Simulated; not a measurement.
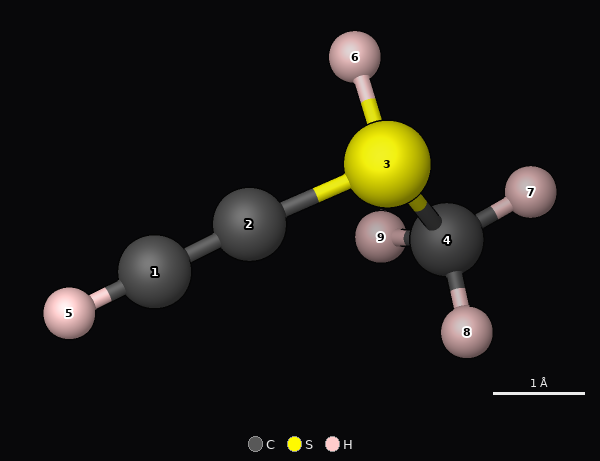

Figure 1. The input geometry (ball-and-stick view, seen at a tilt; atoms are numbered from 1 in the order of the input). Bond lengths as drawn: C–C 1.20 Å, C–H 1.07 to 1.09 Å, C–S 1.67 to 1.80 Å and H–S 1.36 Å.

# Single-point calculation of C₃H₅S (charge +1)

C₃H₅S, charge +1, SMILES C#C[SH+]C, computed with RHF-CCSD(T), frozen core/def2-TZVPP.

The geometry is a minimum found at another level. The geometry comes from this level: PBE0-D4/def2-TZVP.

Input:
```yaml
crystal:
  periodic: [false, false, false]
  atoms:
    - {symbol: C, position_ang: [1.920333, 0.568534, -1.265889]}
    - {symbol: C, position_ang: [0.859382, 0.660381, -0.713810]}
    - {symbol: S, position_ang: [-0.691793, 0.817405, -0.107193]}
    - {symbol: C, position_ang: [-1.069893, -0.791349, 0.612742]}
    - {symbol: H, position_ang: [2.875277, 0.485949, -1.743246]}
    - {symbol: H, position_ang: [-0.414479, 1.505568, 1.027961]}
    - {symbol: H, position_ang: [-2.013783, -0.664696, 1.146179]}
    - {symbol: H, position_ang: [-1.200896, -1.473472, -0.227070]}
    - {symbol: H, position_ang: [-0.264148, -1.108320, 1.270326]}
basis:
  gaussian: {orbitals: def2-TZVPP}
total_charge: 1
correlation: {method: ccsd_t}
```

Launched with:
```bash
dft run in.yaml --threads 2 --pin off --events-out ev --progress --plain --max-ram 4352MiB
```

What the program printed:
```
Functional definition: HF
  name "HF"
  cite "Fock, Z. Phys. 61, 126 (1930) doi:10.1007/BF01340294"
  parent pbe
  exchange = exact_x
  correlation = 0
1195 factors; integrals over basis functions are off by at most 9.5e-4 eV
mean field evaluation 1: about -13975.1729 eV, gradient 4.0e1 eV
mean field evaluation 2: about -13975.5296 eV, gradient 4.0e1 eV
mean field evaluation 4: about -13979.7980 eV, gradient 3.6e0 eV
mean field evaluation 8: about -13979.8581 eV, gradient 4.7e-1 eV
mean field evaluation 16: about -13975.1716 eV, gradient 4.0e1 eV
mean field -13979.85907575 eV, -513.7503451451 hartree, gradient 5.3e-6 eV, S^2 0.000000; 0 other end points of the search recorded, 0 dependent functions left out
8 core orbitals not correlated: weight in the atoms' cores, before any rotation towards them, 1.000 or more for the frozen orbitals, at most 0.000 for the correlated occupied ones
reference -13979.85907575 eV, -513.7503451451 hartree; 11, 11 occupied and 186, 186 virtual orbitals, 1195 factors
second order -17.56706060 eV of doubles, -0.00000000 eV of singles
cycle   1  -17.91608528 eV  change   -3.5e-1 eV  update   1.0e-1
cycle   2  -18.43913750 eV  change   -5.2e-1 eV  update   3.1e-2
cycle   3  -18.54740604 eV  change   -1.1e-1 eV  update   1.4e-2
cycle   4  -18.54704785 eV  change    3.6e-4 eV  update   4.0e-3
cycle   5  -18.54921446 eV  change   -2.2e-3 eV  update   1.6e-3
cycle   6  -18.54960844 eV  change   -3.9e-4 eV  update   4.5e-4
cycle   7  -18.54965912 eV  change   -5.1e-5 eV  update   1.5e-4
cycle   8  -18.54971684 eV  change   -5.8e-5 eV  update   6.2e-5
cycle   9  -18.54970644 eV  change    1.0e-5 eV  update   2.5e-5
cycle  10  -18.54968656 eV  change    2.0e-5 eV  update   9.1e-6
```

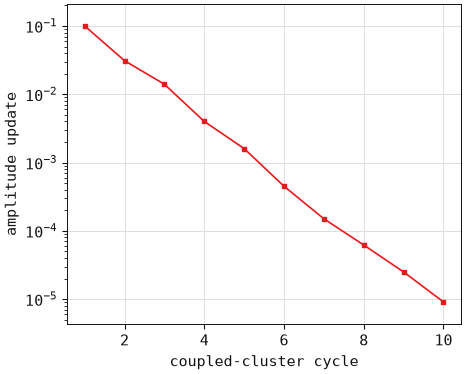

Figure 2. Convergence of the coupled-cluster equations: amplitude update against the coupled-cluster cycle. The residual falls at every step.

```
perturbative correction -0.90475045 eV, -0.0332489657 hartree
Total energy: -13999.31351276 eV, -514.4652825184 hartree
```

Key numbers:

```csv
quantity,value
outcome,converged
total energy,−13999.3135 eV
mean-field energy,−13979.8591 eV
CCSD correlation,−18.5497 eV
(T) correction,−0.9048 eV
T1 diagnostic,0.012
SCF solution under orbital rotations,stable
hardware,"2 threads of Arm Neoverse V2, 23 GiB of memory available, shared host"
wall time,61 s (CPU time 2 min)
peak memory,2.6 GiB
```
